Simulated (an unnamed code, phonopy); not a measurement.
# BeS (F-43m) at temperature and pressure, part 2 of 3

Aim: how pressure changes the thermal expansion of BeS.

unnamed code; DFT RPBE, scalar-relativistic, plane waves, PAW.

So far. Step 2 (A first coarse run): The start is under 4.0 GPa at this level and looks like an insulator or semiconductor on this mesh. Step 4 (Relaxing to small residual forces and stress): The residual pressure is 0.0065 GPa, small enough for phonons.

The database entry behind the starting cell differs from later determinations by our own check (0.1 to 0.3 % short, probably kX units), so it need not match the best structure at ambient conditions.

**6. The quasi-harmonic study, pressure 5 GPa**

The study relaxes the crystal at several strains, solves the phonons on some of them and minimises the free energy at each temperature (static energy, vibrations, the electrons in a metal, and PV under a set pressure); the q-mesh sets how far the force constants reach.

File input.yaml:

```yaml
crystal:
  lattice:
    - [0.0, 2.4167050753, 2.4167050753]
    - [2.4167050753, 0.0, 2.4167050753]
    - [2.4167050753, 2.4167050753, 0.0]
  atoms:
    - { symbol: Be, position: [0.0, 0.0, 0.0] }
    - { symbol: S, position: [0.25, 0.25, 0.25] }
kpoints:
  mp_grid: { grid: [8, 8, 8] }
hamiltonian:
  xc: rpbe
scf:
  occupations: { method: fixed }
output:
  eigenvalues: true
phonons:
  method: dfpt
  qmesh: [4, 4, 4]
  temperatures: { t_max: 800.0, t_step: 50 }
  thermal_expansion: { pressure: 5.0 }
```

On the command line:

```
dft run input.yaml --threads 4 --pin off --max-ram 8192MiB --backend cpu --events-out ev --progress --plain --runs-dir out
```

Numbers of over 12 decimals in the logs are rounded to 6 here.

The program printed:

```text
Warning: phonons: the dynamical matrix that this run interpolates holds no multipole term above the dipole-dipole one, and a site of this crystal is no centre of inversion, so its interpolated transverse optical and acoustic branches and sound speeds can stay off near Gamma, and the density of states and the thermodynamics with them. What a run solves at a wave vector of phonons.qpoints, Gamma apart, where the deck admits one, is free of this, and under fd what a larger phonons.supercell samples
[...]
Crystal: 2 atoms, lattice volume = 28.229 Å³
Basis set: ecut = 487.2 eV, 701 PW (Γ), exchange–correlation on 50×50×50 points (8 copies of the dense FFT grid, shifted against one another)
Bands: 8, of which v1, the nominal top of the filled ones, is band 4 counted from 1 (3 counted from 0)
Symmetry: 24 space group operations
[...]
k-points: 29 of 512 (time reversal used)
[...]
SCF iter   1: F=—  HF=-1001.288924 eV  |F-HF|=—  |Δ(HF+E_count)|=         —  Δρ=2.34e-3  dr2=1.18e-3  ethr=1.77e-3  ⟨swp⟩=4.5  Hψ=1672  notcnv=0  defer=43
[...]
SCF iter   7: F=-1001.288423 eV  HF=-1001.288423 eV  |F-HF|=1.02e-12  |Δ(HF+E_count)|=  2.11e-10  Δρ=3.83e-8  dr2=2.52e-13  ethr=1.00e-12  ⟨swp⟩=7.8  Hψ=1381  notcnv=0
SCF 1 converged in 7 iterations: F = -1001.288423 eV  dr2 = 2.52e-13
[...]
relax step   1: F+E_penalty+E_count = -1001.28842274 eV  Δ(F+E_penalty+E_count) = +0.000e0 eV  max|allowed force component| = 1.741e-16 eV/Å  Δτ_max = 0.0000 Å  (7 SCF iters, accepted)
SCF converged after 7 iterations
Free energy (F): -1001.288423 eV
[...]
Internal energy: -1001.288423 eV  (E = F + TS)
E sigma→0 (E₀):  -1001.288423 eV
Fermi energy:    5.538690 eV
[...]
--- Stress (GPa, compression-positive) ---
        4.995060      -0.000000       0.000000
       -0.000000       4.995060       0.000000
       -0.000000       0.000000       4.995060
  P = ⅓ Tr σ = 4.9951 GPa (49.951 kbar)
--- Band table (eV; the first three rows and the last of 29) ---
[...]
── thermal expansion: 3 new cells, 3 in all ──
thermal expansion: relaxation of cell 2
thermal expansion: relaxation of cell 3
── thermal expansion: 2 new cells, 5 in all ──
thermal expansion: relaxation of cell 4
thermal expansion: lower-state search of cell 4
thermal expansion: phonons of cell 4
thermal expansion: relaxation of cell 5
thermal expansion: phonons of cell 5
── thermal expansion: 6 new cells, 11 in all ──
thermal expansion: relaxation of cell 6
thermal expansion: relaxation of cell 7
thermal expansion: relaxation of cell 8
thermal expansion: relaxation of cell 9
thermal expansion: relaxation of cell 10
thermal expansion: relaxation of cell 11
thermal expansion: phonons of cell 6
thermal expansion: phonons of cell 7
thermal expansion: phonons of cell 8
--- Relaxed structure (1 steps of the walk, 1 accepted, 0 SCFs on fresh bases) ---
  F+E_penalty+E_count = -1001.28842274 eV   max|allowed force component| = 1.741e-16 eV/Å
  atoms:
    - { symbol: Be, position: [0.0, 0.0, 0.0] }
    - { symbol: S, position: [0.25, 0.25, 0.25] }
--- Thermal expansion: 11 cells in 3 rounds, 5 GPa ---
  no lower state was reached at cell 4
  without vibrations: a 3.41768, b 3.41768, c 3.41768 Å, V 28.2280 Å³, B 106.28 GPa
  at 0 K: a 3.42854, b 3.42854, c 3.42854 Å, V 28.4979 Å³, B 104.06 GPa
  zero-point expansion: a +0.318, b +0.318, c +0.318, V +0.956 %
      T/K        a/Å        b/Å        c/Å       V/Å³ | expansion of a, b, c, V (1e-6/K)   | that of V in the mean from 25 °C | C_P, C_V (J/mol K of the cell) | B_T, B_S (GPa)
     0.00    3.42854    3.42854    3.42854    28.4979 |    0.00    0.00    0.00    0.00 |    6.50 |     0.000     0.000 |   104.06   104.06
   100.00    3.42860    3.42860    3.42860    28.4993 |    0.65    0.65    0.65    1.95 |    9.54 |    10.707    10.706 |   103.99   104.00
   200.00    3.42925    3.42925    3.42925    28.5157 |    3.31    3.31    3.31    9.93 |   13.41 |    26.388    26.353 |   103.49   103.63
   298.15    3.43076    3.43076    3.43076    28.5533 |    5.46    5.46    5.46   16.39 |       - |    35.950    35.809 |   102.63   103.04
   350.00    3.43180    3.43180    3.43180    28.5793 |    6.22    6.22    6.22   18.66 |   17.59 |    39.105    38.891 |   102.12   102.68
   450.00    3.43412    3.43412    3.43412    28.6373 |    7.21    7.21    7.21   21.63 |   19.38 |    43.052    42.685 |   101.07   101.94
   550.00    3.43671    3.43671    3.43671    28.7022 |    7.84    7.84    7.84   23.52 |   20.71 |    45.397    44.872 |    99.98   101.16
   650.00    3.43949    3.43949    3.43949    28.7718 |    8.28    8.28    8.28   24.83 |   21.75 |    46.908    46.222 |    98.87   100.34
   750.00    3.44240    3.44240    3.44240    28.8448 |    8.61    8.61    8.61   25.82 |   22.59 |    47.954    47.105 |    97.75    99.51
   800.00    3.44389    3.44389    3.44389    28.8824 |    8.75    8.75    8.75   26.24 |   22.97 |    48.366    47.434 |    97.18    99.09
  the static fit leaves 0.000 meV an atom of the energies and, of the stresses, 0.000 GPa of each cell's largest along a strain (root mean squares over the cells), whose Pulay part it has at -0.007 GPa
  vibrations' free energy: its fit leaves 0.0000 meV an atom at the most
  the electrons' free energy at temperature is not in it: every band gap is over 0.83 eV
  free energies summed between the sampled wave vectors
  estimated error of the fitted expansion in any direction: up to 0.028e-6/K, at 800 K (an estimate, not a bound: it was exceeded on models of known expansion)
  by sums over the sampled wave vectors an expansion of the volume parts by up to 0.40e-6/K
  by a static energy of one degree less an expansion of the volume parts by up to 0.01e-6/K
  band gaps on the cells' k-points are 3.127 to 3.312 eV
```

Wall time 2.7 min (4 threads of Arm Neoverse V2, shared host); peak memory 0.69 GiB; 10 min of CPU time.

This step gave:

```
pressure                                         : 4.995 GPa
gap on the k-mesh                                : 3.202 eV
volume expansion coefficient at 298 K            : 16.39 1e-6/K
C_P at 298 K                                     : 17.98 J/mol-atom/K
entropy at 298 K                                 : 14.88 J/mol-atom/K
isothermal bulk modulus at 298 K                 : 102.6 GPa
Grüneisen parameter at 298 K                     : 0.8076
volume at 298 K                                  : 14.28 Å³/atom
principal linear expansion coefficients at 298 K : 5.462, 5.462, 5.462 1e-6/K
```

Strained cells of the study; zero-point energy where phonons were solved; the pressures are stresses at a fixed cutoff and can carry an offset from the finite basis. Expansion cells, by row:

| cell | \|a\| (Å) | \|b\| (Å) | \|c\| (Å) | V (Å³/atom) | E - E_lowest (meV/atom) | pressure, compression positive (GPa) | gap (eV) | zero-point energy (meV/atom) |
| --- | --- | --- | --- | --- | --- | --- | --- | --- |
| 1 | 3.418 | 3.418 | 3.418 | 14.11 | 11.09 | 4.988 | 3.202 | - |
| 2 | 3.445 | 3.445 | 3.445 | 14.46 | 3.086 | 2.555 | 3.259 | - |
| 3 | 3.391 | 3.391 | 3.391 | 13.78 | 24.2 | 7.64 | 3.143 | - |
| 4 | 3.418 | 3.418 | 3.418 | 14.12 | 11.04 | 4.976 | 3.203 | 76.94 |
| 5 | 3.435 | 3.435 | 3.435 | 14.33 | 5.462 | 3.429 | 3.239 | 75.62 |
| 6 | 3.43 | 3.43 | 3.43 | 14.26 | 6.949 | 3.891 | 3.228 | 76.02 |
| 7 | 3.442 | 3.442 | 3.442 | 14.41 | 3.808 | 2.845 | 3.252 | 75.1 |
| 8 | 3.454 | 3.454 | 3.454 | 14.56 | 1.599 | 1.839 | 3.277 | 74.19 |
| 9 | 3.384 | 3.384 | 3.384 | 13.7 | 28.24 | 8.331 | 3.127 | - |
| 10 | 3.401 | 3.401 | 3.401 | 13.91 | 18.62 | 6.609 | 3.166 | - |
| 11 | 3.472 | 3.472 | 3.472 | 14.79 | 0 | 0.401 | 3.312 | - |

Quasi-harmonic; a, b, c are the run's own cell vectors. Expansion, by row:

| T (K) | a (Å) | b (Å) | c (Å) | alpha (deg) | beta (deg) | gamma (deg) | cell volume (Å³/cell) | alpha_a (1e-6/K) | alpha_b (1e-6/K) | alpha_c (1e-6/K) | alpha_V (1e-6/K) | C_P (J/mol-atom/K) | C_V (J/mol-atom/K) | S (J/mol-atom/K) | B_T (GPa) | B_S (GPa) | Grueneisen | extrapolation | fit error (1e-6/K) |
| --- | --- | --- | --- | --- | --- | --- | --- | --- | --- | --- | --- | --- | --- | --- | --- | --- | --- | --- | --- |
| 0 | 3.429 | 3.429 | 3.429 | 60 | 60 | 60 | 28.5 | 0 | 0 | 0 | 0 | 0 | 0 | 0 | 104.1 | 104.1 | - | 0 | 0 |
| 50 | 3.429 | 3.429 | 3.429 | 60 | 60 | 60 | 28.5 | 0.09 | 0.09 | 0.09 | 0.26 | 1.136 | 1.136 | 0.347 | 104 | 104 | 0.201 | 0 | 0 |
| 100 | 3.429 | 3.429 | 3.429 | 60 | 60 | 60 | 28.5 | 0.65 | 0.65 | 0.65 | 1.95 | 5.353 | 5.353 | 2.375 | 104 | 104 | 0.325 | 0 | 0 |
| 150 | 3.429 | 3.429 | 3.429 | 60 | 60 | 60 | 28.5 | 1.89 | 1.89 | 1.89 | 5.66 | 9.587 | 9.583 | 5.36 | 103.8 | 103.8 | 0.526 | 0 | 0 |
| 200 | 3.429 | 3.429 | 3.429 | 60 | 60 | 60 | 28.52 | 3.31 | 3.31 | 3.31 | 9.93 | 13.19 | 13.18 | 8.631 | 103.5 | 103.6 | 0.67 | 0 | 0.01 |
| 250 | 3.43 | 3.43 | 3.43 | 60 | 60 | 60 | 28.53 | 4.54 | 4.54 | 4.54 | 13.61 | 15.98 | 15.94 | 11.89 | 103.1 | 103.3 | 0.756 | 0 | 0.01 |
| 298.1 | 3.431 | 3.431 | 3.431 | 60 | 60 | 60 | 28.55 | 5.46 | 5.46 | 5.46 | 16.39 | 17.98 | 17.9 | 14.88 | 102.6 | 103 | 0.808 | 0 | 0.01 |
| 300 | 3.431 | 3.431 | 3.431 | 60 | 60 | 60 | 28.55 | 5.49 | 5.49 | 5.49 | 16.48 | 18.04 | 17.97 | 14.99 | 102.6 | 103 | 0.809 | 0 | 0.01 |
| 350 | 3.432 | 3.432 | 3.432 | 60 | 60 | 60 | 28.58 | 6.22 | 6.22 | 6.22 | 18.66 | 19.55 | 19.45 | 17.89 | 102.1 | 102.7 | 0.843 | 0 | 0.01 |
| 400 | 3.433 | 3.433 | 3.433 | 60 | 60 | 60 | 28.61 | 6.78 | 6.78 | 6.78 | 20.33 | 20.68 | 20.53 | 20.58 | 101.6 | 102.3 | 0.867 | 0 | 0.01 |
| 450 | 3.434 | 3.434 | 3.434 | 60 | 60 | 60 | 28.64 | 7.21 | 7.21 | 7.21 | 21.63 | 21.53 | 21.34 | 23.07 | 101.1 | 101.9 | 0.883 | 0 | 0.01 |
| 500 | 3.435 | 3.435 | 3.435 | 60 | 60 | 60 | 28.67 | 7.56 | 7.56 | 7.56 | 22.67 | 22.18 | 21.96 | 25.37 | 100.5 | 101.5 | 0.896 | 0 | 0.01 |
| 550 | 3.437 | 3.437 | 3.437 | 60 | 60 | 60 | 28.7 | 7.84 | 7.84 | 7.84 | 23.52 | 22.7 | 22.44 | 27.51 | 99.98 | 101.2 | 0.906 | 0 | 0.01 |
| 600 | 3.438 | 3.438 | 3.438 | 60 | 60 | 60 | 28.74 | 8.07 | 8.07 | 8.07 | 24.22 | 23.11 | 22.81 | 29.51 | 99.43 | 100.8 | 0.914 | 0 | 0.01 |
| 650 | 3.439 | 3.439 | 3.439 | 60 | 60 | 60 | 28.77 | 8.28 | 8.28 | 8.28 | 24.83 | 23.45 | 23.11 | 31.37 | 98.87 | 100.3 | 0.92 | 0 | 0.01 |
| 700 | 3.441 | 3.441 | 3.441 | 60 | 60 | 60 | 28.81 | 8.45 | 8.45 | 8.45 | 25.35 | 23.74 | 23.35 | 33.12 | 98.31 | 99.93 | 0.926 | 0 | 0.01 |
| 750 | 3.442 | 3.442 | 3.442 | 60 | 60 | 60 | 28.84 | 8.61 | 8.61 | 8.61 | 25.82 | 23.98 | 23.55 | 34.77 | 97.75 | 99.51 | 0.931 | 0 | 0.02 |
| 800 | 3.444 | 3.444 | 3.444 | 60 | 60 | 60 | 28.88 | 8.75 | 8.75 | 8.75 | 26.24 | 24.18 | 23.72 | 36.32 | 97.18 | 99.09 | 0.935 | 0 | 0.03 |

The expansion coefficient by temperature; values in 1e-6/K:

| temperature (K) | volume | principal 1 |
| --- | --- | --- |
| 0 | 0 | 0 |
| 50 | 0.26 | 0.09 |
| 100 | 1.95 | 0.65 |
| 150 | 5.66 | 1.89 |
| 200 | 9.93 | 3.31 |
| 250 | 13.6 | 4.54 |
| 298 | 16.4 | 5.46 |
| 300 | 16.5 | 5.49 |
| 350 | 18.7 | 6.22 |
| 400 | 20.3 | 6.78 |
| 450 | 21.6 | 7.21 |
| 500 | 22.7 | 7.56 |
| 550 | 23.5 | 7.84 |
| 600 | 24.2 | 8.07 |
| 650 | 24.8 | 8.28 |
| 700 | 25.4 | 8.45 |
| 750 | 25.8 | 8.61 |
| 800 | 26.2 | 8.75 |

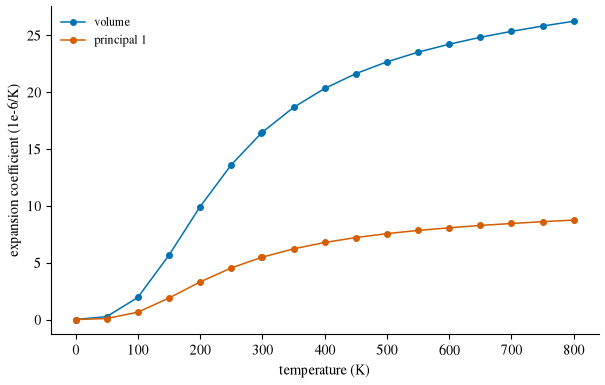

Expansion coefficient against temperature.

At 298 K the volume expansion is 16.4 × 10⁻⁶/K and B_T is 103 GPa. The program raised the cutoff to 487.2 eV by itself: with no cutoff typed, the study takes about 1.16 times the default for its relaxations and scales it with the volume for the phonons.

**7. Free-energy fit**

This step: DFT RPBE, scalar-relativistic, plane waves, PAW (phonopy 4.10.0).

Numbers from this step:

- volume expansion coefficient at 300 K: 16.35 1e-6/K
- isothermal bulk modulus at 300 K: 102.7 GPa
- C_P at 300 K: 18.03 J/mol-atom/K
- Grüneisen parameter at 300 K: 0.804

The energy (each curve on its own zero) by volume; values in meV/atom:

| volume (Å³/atom) | static | F at 0 K | F at 300 K | F at 800 K |
| --- | --- | --- | --- | --- |
| 14.116 | 9.44 | 10.8 | 11.1 | 12.7 |
| 14.264 | 5.35 | 5.8 | 5.89 | 6.42 |
| 14.329 | 3.86 | 3.91 | 3.92 | 3.99 |
| 14.413 | 2.21 | 1.74 | 1.64 | 1.1 |
| 14.564 | 0 | -1.39 | -1.69 | -3.31 |

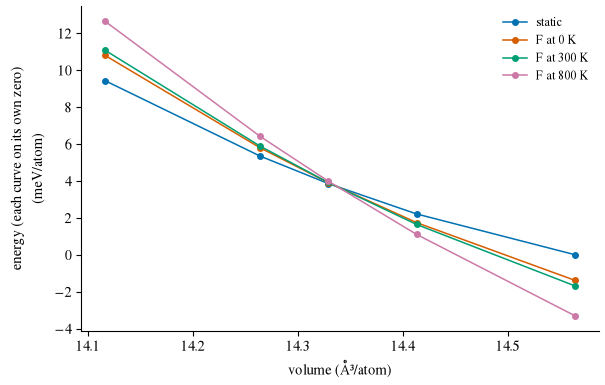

Energy (each curve on its own zero) against volume.

At 5 GPa: the fit is of F + PV, and the F(V) shown holds no PV. Qha vinet, by row:

| T (K) | fitted volume (Å³/atom) | alpha_V (1e-6/K) | B_T (GPa) | C_P (J/mol-atom/K) | Grueneisen |
| --- | --- | --- | --- | --- | --- |
| 100 | 14.25 | 2.3 | 104.1 | 5.185 | 0.384 |
| 150 | 14.25 | 5.74 | 103.9 | 9.487 | 0.5343 |
| 200 | 14.26 | 9.82 | 103.6 | 13.13 | 0.6626 |
| 250 | 14.27 | 13.46 | 103.2 | 15.95 | 0.7486 |
| 300 | 14.28 | 16.35 | 102.7 | 18.03 | 0.8036 |
| 350 | 14.29 | 18.56 | 102.2 | 19.56 | 0.8395 |
| 400 | 14.3 | 20.26 | 101.7 | 20.69 | 0.8641 |
| 450 | 14.32 | 21.58 | 101.1 | 21.54 | 0.8816 |
| 500 | 14.33 | 22.63 | 100.6 | 22.2 | 0.8947 |
| 550 | 14.35 | 23.49 | 100 | 22.71 | 0.9049 |
| 600 | 14.37 | 24.21 | 99.43 | 23.13 | 0.913 |
| 650 | 14.39 | 24.82 | 98.85 | 23.47 | 0.9198 |
| 700 | 14.4 | 25.36 | 98.27 | 23.75 | 0.9255 |

The volume expansion coefficient by temperature; values in 1e-6/K:

| temperature (K) | phonopy-qha, Vinet | unnamed code's own study |
| --- | --- | --- |
| 100 | 2.3 | 1.95 |
| 150 | 5.74 | 5.66 |
| 200 | 9.82 | 9.93 |
| 250 | 13.5 | 13.6 |
| 300 | 16.4 | 16.5 |
| 350 | 18.6 | 18.7 |
| 400 | 20.3 | 20.3 |
| 450 | 21.6 | 21.6 |
| 500 | 22.6 | 22.7 |
| 550 | 23.5 | 23.5 |
| 600 | 24.2 | 24.2 |
| 650 | 24.8 | 24.8 |
| 700 | 25.4 | 25.4 |

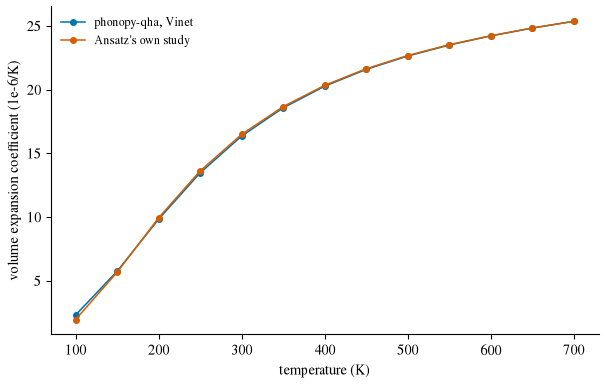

Volume expansion coefficient against temperature.

The fit gives a volume expansion of 16.4 × 10⁻⁶/K at 300 K, against 16.4 at 298 K from the study itself, whose static fit uses more cells.

**8. Relaxation under pressure, pressure 20 GPa**

The study at pressure needs a start near its own equilibrium, so the cell is first relaxed to that pressure.

This step: DFT RPBE, scalar-relativistic, plane waves, PAW (unnamed code).

File input.yaml:

```yaml
crystal:
  lattice:
    - [0.0, 2.4585412168, 2.4585412168]
    - [2.4585412168, 0.0, 2.4585412168]
    - [2.4585412168, 2.4585412168, 0.0]
  atoms:
    - { symbol: Be, position: [0.0, 0.0, 0.0] }
    - { symbol: S, position: [0.25, 0.25, 0.25] }
kpoints:
  mp_grid: { grid: [8, 8, 8] }
hamiltonian:
  xc: rpbe
scf:
  occupations: { method: fixed }
output:
  forces: true
  stress: true
  eigenvalues: true
relax:
  adjacent_minimum: "off"
  f_tol: 0.001
  max_steps: 60
  cell: { stress_tol: 0.05, p_target: 20.0 }
```

The program printed:

```text
[...]
Crystal: 2 atoms, lattice volume = 29.721 Å³
Basis set: ecut = 420 eV, 561 PW (Γ), exchange–correlation on 48×48×48 points (8 copies of the dense FFT grid, shifted against one another)
Bands: 8, of which v1, the nominal top of the filled ones, is band 4 counted from 1 (3 counted from 0)
Symmetry: 24 space group operations
[...]
k-points: 29 of 512 (time reversal used)
[...]
-0.000000       0.000000      19.962481
  P = ⅓ Tr σ = 19.9625 GPa (199.625 kbar)
--- Band table (eV; the first three rows and the last of 29) ---
[...]
--- Relaxed structure (4 steps of the walk, 4 accepted, 1 SCFs on fresh bases) ---
[...]
cell:  # Å, volume = 25.1716 Å³
    - [0, 2.326092, 2.326092]
    - [2.326092, 0, 2.326092]
    - [2.326092, 2.326092, 0]
  atoms:
    - { symbol: Be, position: [0, 0, 0] }
    - { symbol: S, position: [0.25, 0.25, 0.25] }
[key lines of the parts left out:]
SCF converged after 5 iterations
Free energy (F): -1001.061921 eV
Fermi energy:    6.954796 eV
```

Run time: 1.3 s. Hardware: 4 threads; peak memory 0.28 GiB.

Step by step:

| step | energy less that of the first step (eV) | largest force component (eV/Å) | pressure (GPa) | volume (Å³) |
| --- | --- | --- | --- | --- |
| 1 | 0.0000 | 0.0000 | 0.01 | 29.72 |
| 2 | 0.1712 | 0.0000 | 15.90 | 25.86 |
| 3 | 0.2669 | 0.0000 | 20.90 | 25.02 |
| 4 | 0.2481 | 0.0000 | 19.97 | 25.17 |
| 5* | 0.2484 | 0.0000 | 19.96 | 25.17 |

Relaxation steps marked * repeat the geometry before them on a plane-wave basis chosen anew for their cell, so energy and pressure can jump there.

The run keeps the 24 symmetry operations that it works with, so distortions that break them were not tested.

| conventional cell, symmetrised | before | after | change |
| --- | --- | --- | --- |
| a (Å) | 4.917 | 4.652 | -5.4 % |
| b (Å) | 4.917 | 4.652 | -5.4 % |
| c (Å) | 4.917 | 4.652 | -5.4 % |
| volume (Å³/atom) | 14.86 | 12.59 | -15.3 % |

Final coordinates:

```
Be S
1.0
     0.00000    2.32609    2.32609
     2.32609    0.00000    2.32609
     2.32609    2.32609    0.00000
Be S
1 1
Cartesian
  0.0000 0.0000 0.0000
  1.1630 1.1630 1.1630
```

This step gave:

| Property | Result |
| --- | --- |
| pressure | 19.96 GPa |
| gap on the k-mesh | 2.890 eV |
| volume per atom | 12.59 Å³ |

The cell shrank by 15.3 % in volume.

(Part 2 of 3 ends here.)

[Logs are printed without paths, hosts, clocks, repeated set-up lines and the standing remarks that a program may print on its own settings, such as how far it seeks lower states.]

[Hosts, paths, dates, database ids (printed as entryN), source tags and the programs' standing remarks are cut or masked in the printed files.]

[A step with changed settings may run another functional than the one named; its input shows which.]
